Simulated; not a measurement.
# Al vacancy in AlP: how the atoms around it move

An Al vacancy in AlP, a crystal with space group F4̄3m: charge state −1, in a supercell of 53 atoms whose total spin moment was set to 2 μB. The atoms were relaxed with r²SCAN.

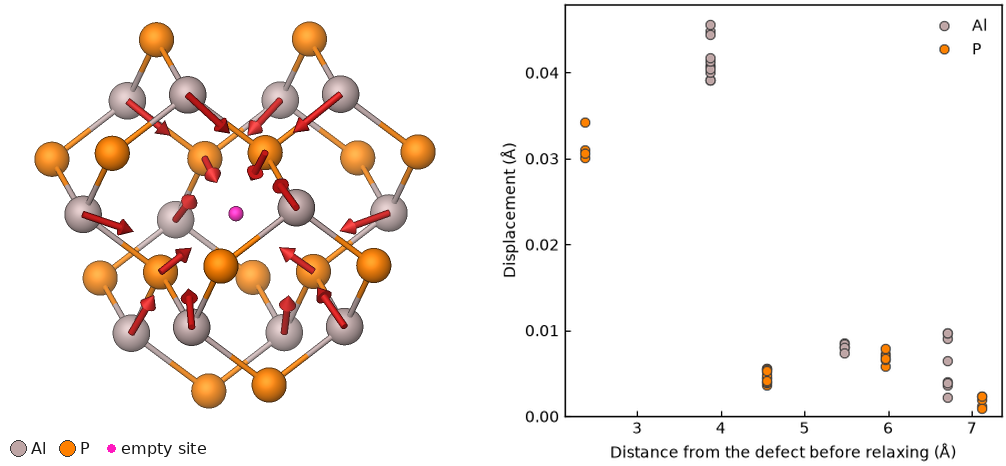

Left: the surroundings of the defect before relaxing, with arrows 33 times as long as the displacements. Right: how far each atom moves.

The nearest neighbours of the empty site are four P. Their distance from it shrinks from 2.37 to 2.34 Å on average. The largest displacement is 0.05 Å; beyond 5.8 Å, half the shortest distance between a defect and its periodic image, no atom moves by more than 0.01 Å.

Measured cost: 11 min on 4 threads of Arm Neoverse V1, shared host (relaxation of atoms, r2SCAN, spin-polarised, Al26P27, 53 atoms, charge -1, k-mesh 2×2×2, cutoff 500 eV).
